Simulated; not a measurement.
# The crystal structure of SrAl₂Si₂

SrAl₂Si₂ in the trigonal space group P3̄m1, with a = 4.175 Å and c = 7.326 Å. This is the relaxed structure, by PBEsol.

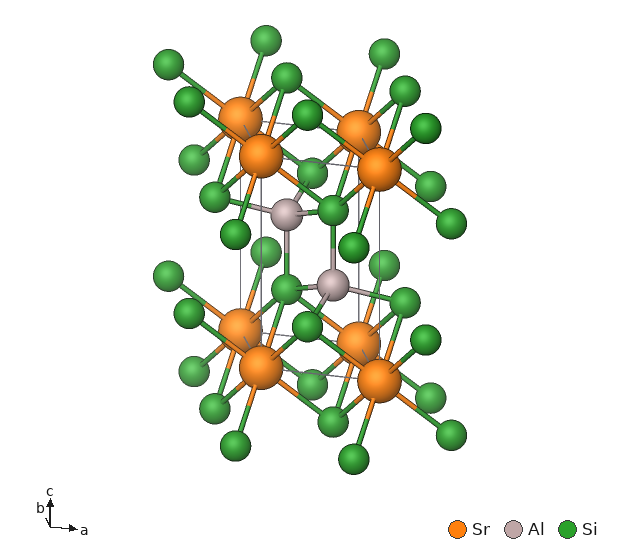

Thin lines mark the conventional cell. Atoms beyond the cell are drawn where they complete the neighbours of those inside.

## Exercises

1. By how many Si atoms is Sr surrounded, and in which shape?
2. By how many Si atoms is Al surrounded, and in which shape?

## Answers

1. Six Si, at the corners of a distorted octahedron, 3.13 Å away.
2. Four Si, at the corners of a tetrahedron, 2.52–2.58 Å away.

Run time: 17 s on 4 threads of Arm Neoverse V1, shared host (cell relaxation, PBEsol, SrAl2Si2, 5 atoms, k-mesh 12×12×6, cutoff 420 eV).
